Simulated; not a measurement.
**Single-point calculation of YHSe**

System: YHSe (3 atoms in the cell).
Method: DFT r2SCAN, scalar-relativistic, plane waves, PAW, no spin polarisation.

The structure derives from a Materials Project entry. Figures and captions count atoms from 1; the log counts them from 0 in places.

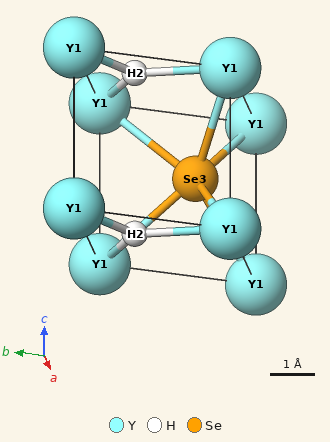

**Figure 1.** The structure as given in the input (ball-and-stick view of the cell of the calculation, seen at an oblique angle; atoms are numbered from 1 in the order of the input). An atom can appear more than once, as a periodic image.

## Results in brief

```tsv
quantity	value
outcome	converged
space group (tolerance 0.01 Å)	P-6m2 (187)
electrons treated	28
free energy	−9358.7998 eV
Fermi energy	11.154 eV
gap on the k-point mesh	2.05 eV
pressure	−0.01 GPa
largest force (length of the vector)	under 0.001 eV/Å
hardware	2 threads of Intel Xeon (Sapphire Rapids), 16 GiB of memory available, shared host
wall time	1.9 s (CPU time 3.5 s)
peak memory	0.52 GiB
```

## The input
```yaml
crystal:
  lattice:
    - [3.8409313358, 0.0, 0.0]
    - [-1.9204656679, 3.326344111, 0.0]
    - [0.0, 0.0, 3.91554956]
  atoms:
    - { symbol: "Y", position: [0.0, 0.0, 0.0] }
    - { symbol: H, position: [0.33333333, 0.66666667, 0.0] }
    - { symbol: Se, position: [0.66666667, 0.33333333, 0.5] }
basis:
  ecutwfc: 500
kpoints:
  mp_grid: { grid: [6, 6, 6] }
hamiltonian:
  xc: r2scan
scf:
  occupations: { method: gaussian, width: 0.1 }
output:
  forces: true
  stress: true
  eigenvalues: true
```

Launched with:
```bash
dft run input.yaml --threads 2 --pin off --max-ram 5120MiB --backend cpu --events-out ev --progress --plain --runs-dir out
```

## The program's output
```
Engine: dft, x86_64-unknown-linux-gnu
Pseudopotentials: kind: paw
Pseudopotential: Y, paw, valence charge 11, recommended cutoff 500 eV (meta_gga), Y.paw
Pseudopotential: H, paw, valence charge 1, recommended cutoff 500 eV (meta_gga), H.paw
Pseudopotential: Se, paw, valence charge 16, recommended cutoff 500 eV (meta_gga), Se.paw
Functional definition: r2SCAN
  parameter k0 = 0.174
  parameter k1 = 0.065
  parameter a1 = 4.9479
  exchange = r2scan_x(k0 = k0, k1 = k1, a1 = a1)
  correlation = r2scan_c
Crystal: 3 atoms, lattice volume = 50.026 Å³
Basis set: ecut = 500 eV, 1233 PW (Γ), exchange–correlation on 120×120×120 points (64 copies of the dense FFT grid, shifted against one another)
Bands: 18, of which v1, the nominal top of the filled ones, is band 14 counted from 1 (13 counted from 0)
Symmetry: 12 space group operations
Space group: P-6m2 (ITA 187), of the structure as read, at distance tolerance 3.7e-5 Å
k-points: 28 of 216 (time reversal used)
Non-local potential: Y, projectors of the file, l = 0: 3, l = 1: 2, l = 2: 2, l = 3: 1
Non-local potential: H, projectors of the file, l = 0: 2, l = 1: 1
Non-local potential: Se, projectors of the file, l = 0: 2, l = 1: 2, l = 2: 3, l = 3: 1
PAW form: soft (Blöchl's): semilocal exchange-correlation on the pseudo side does not see the compensation charge
PAW frozen core: Y, regenerated for the run's functional (the file was generated under x = pbe(κ = 0.804, μ = 0.2195149727645171), c = pbe(β = 0.06672455060314922))
PAW frozen core: Se, regenerated for the run's functional (the file was generated under x = pbe(κ = 0.804, μ = 0.2195149727645171), c = pbe(β = 0.06672455060314922))
PAW one-centre angular grid: Y, 590 points (default); XC on 160 Gauss nodes
PAW one-centre angular grid: H, 302 points (default); XC on 160 Gauss nodes
PAW one-centre angular grid: Se, 590 points (default); XC on 160 Gauss nodes
Initial density: superposition of atomic densities (neutral atoms: chi_scale 0, normalization atom), corrected by the library's trained network
Initial wavefunctions: pseudopotential atomic-orbital guess
Functional: x = r2scan, c = r2scan; τ floored in thin density (d = 2e-4 eV/Å³)
SCF iter   1: F=—  HF=-9358.747494 eV  |F-HF|=—  |Δ(HF+E_count)|=         —  Δρ=6.56e-3  dr2=2.89e-2  dr2_τ=1.37e-2  ethr=1.77e-3  ⟨swp⟩=5.8  Hψ=2226  notcnv=0
preconditioner: auto → none  [insulator: Δε(μ)=2.028 eV  Ē_g=9.394 eV  σ=0.100 eV  W_gap=1.00  n_scr=8 (ndim 8)  ℏωp=16.6 eV  f_vac=0.000  D(μ)=0.00/eV (n_scr^D=0)  ε∞_Penn≈4.1]
SCF iter   2: F=—  HF=-9358.798676 eV  |F-HF|=—  |Δ(HF+E_count)|=   5.12e-2  Δρ=3.08e-3  dr2=2.40e-3  dr2_τ=7.61e-4  ethr=1.03e-4  ⟨swp⟩=2.2  Hψ=1090  notcnv=0
SCF iter   3: F=—  HF=-9358.799511 eV  |F-HF|=—  |Δ(HF+E_count)|=   8.36e-4  Δρ=1.45e-3  dr2=5.12e-4  dr2_τ=2.85e-5  ethr=8.59e-6  ⟨swp⟩=2.6  Hψ=801  notcnv=0
SCF iter   4: F=—  HF=-9358.799827 eV  |F-HF|=—  |Δ(HF+E_count)|=   3.16e-4  Δρ=1.98e-4  dr2=1.66e-5  dr2_τ=2.97e-6  ethr=1.83e-6  ⟨swp⟩=2.0  Hψ=644  notcnv=0
SCF iter   5: F=—  HF=-9358.799825 eV  |F-HF|=—  |Δ(HF+E_count)|=   2.56e-6  Δρ=4.73e-5  dr2=4.05e-7  dr2_τ=5.68e-8  ethr=5.92e-8  ⟨swp⟩=2.0  Hψ=884  notcnv=0
SCF iter   6: F=-9358.799825 eV  HF=-9358.799825 eV  |F-HF|=9.44e-9  |Δ(HF+E_count)|=   6.34e-7  Δρ=6.16e-6  dr2=7.68e-9  dr2_τ=8.45e-10  ethr=3.57e-10  ⟨swp⟩=6.8  Hψ=2252  notcnv=0
SCF 1 converged in 6 iterations: F = -9358.799825 eV  dr2 = 7.68e-9
  greatest PAW one-centre occupation: 1.000 electrons in one spin orbital (limit 2), on the Se atom at site 2 (counted from 0), in its partial waves of l = 2
SCF converged after 6 iterations
Free energy (F): -9358.799825 eV
Harris-Foulkes:  -9358.799825 eV  (|F-HF|=9.44e-9)
Internal energy: -9358.799825 eV  (E = F + TS)
E sigma→0 (E₀):  -9358.799825 eV
Fermi energy:    11.154396 eV
--- Per-component energies (eV) ---
  E_band       = -463.257979
  E_kinetic    = 440.017681
  E_local      = -2896.283734  (includes V_loc(G=0)·N_el)
  E_nonlocal   = -545.598750
  E_hartree    = 1353.631205
  E_xc         = -278.522654
  E_vxc        = -344.062014  (∫ρ·V_xc dr)
  E_paw        = -4766.495666  (= ΣΔE_a)
  E_vpaw       = 157.869421  (= ΣTr[D̂ρ^β])
  E_aug_tail   = -0.000636  (compensation charges beyond the density's cutoff)
  E_vtau       = 17.536565  (kinetic-family band-sum trace: ∫τ·v_τ [+ j·A + Jᵃ·Aᵃ] dr)
  E_ewald      = -2663.628548
  E_core_change = -1.918724  (= ΣΔE_core)
  E_smearing   = -0.000000  (= −TS)
  E_closure    = 0.000000  (closes the sum)
  Σ components = -9358.799825   (vs F -9358.799825, Δ=0.00e0)
--- Forces (eV/Å), atoms counted from 1 ---
  atom   1  Y     -0.00000000     0.00000000     0.00000000
  atom   2  H      0.00000000     0.00000000     0.00000000
  atom   3  Se     0.00000000     0.00000000     0.00000000
  max |Σ_I F_I| component: 4.86e-17 eV/Å
--- Stress (GPa, compression-positive) ---
       -0.081025       0.000000      -0.000000
        0.000000      -0.081025       0.000000
       -0.000000       0.000000       0.136275
  P = ⅓ Tr σ = -0.0086 GPa (-0.086 kbar)
--- Band table (eV; the first three rows and the last of 28) ---
  k-point 0: bands = ["-37.4156", "-37.4131", "-37.4131", "-37.3891", "-37.3891", "-33.3459", "-12.6665", "-12.5565", "-12.5565", "-3.3669", "6.6123", "8.5120", "8.7157", "8.7157", "12.1819", "14.4664", "14.4664", "14.6960"]
  k-point 1: bands = ["-37.4155", "-37.4131", "-37.4131", "-37.3891", "-37.3891", "-33.3438", "-12.7202", "-12.5526", "-12.5526", "-3.1775", "5.6899", "8.8073", "8.8073", "9.1523", "12.6550", "13.3772", "13.3772", "15.3731"]
  k-point 2: bands = ["-37.4152", "-37.4132", "-37.4132", "-37.3891", "-37.3891", "-33.3396", "-12.8249", "-12.5447", "-12.5447", "-2.7610", "4.4220", "8.9931", "8.9931", "9.8611", "12.6451", "12.6451", "14.0240", "14.8850"]
  k-point 27: bands = ["-37.4147", "-37.4138", "-37.4134", "-37.3887", "-37.3886", "-33.3127", "-12.7648", "-12.7457", "-12.7277", "-2.3584", "6.2947", "6.5938", "7.0514", "7.6906", "14.8683", "15.1214", "15.9233", "16.4655"]
```

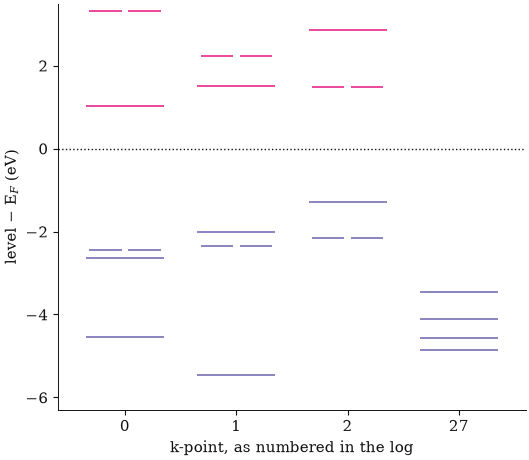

**Figure 2.** Kohn–Sham levels near the Fermi level (dotted) at the few k-points that the log prints; levels within 0.02 eV of each other stand side by side. Among these points the highest filled and lowest empty levels are 2.32 eV apart; the gap on the full mesh, 2.05 eV, has an edge at a point that isn't printed.
